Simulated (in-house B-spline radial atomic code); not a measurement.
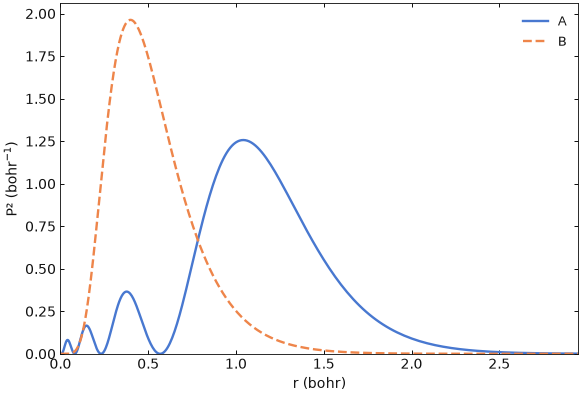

System: the Os⁸⁺ ion, configuration [Xe] 4f14. Level of theory: non-relativistic B3LYP, spin-polarised, spherical density, exact exchange averaged over the configuration, point nucleus, basis-set limit. Computed with an in-house B-spline radial code.

The plot shows the radial probability densities P² of 4f and 5p.

### Which curve belongs to which orbital?

A is 5p; B is 4f. 4f: outer maximum at 0.399 bohr, ⟨r⟩ = 0.534 bohr, 0 nodes, eigenvalue −185.0 eV; 5p: outer maximum at 1.04 bohr, ⟨r⟩ = 1.13 bohr, 3 nodes, eigenvalue −160.0 eV.

The run behind this took 0.71 s of wall time on one thread (processor not recorded).
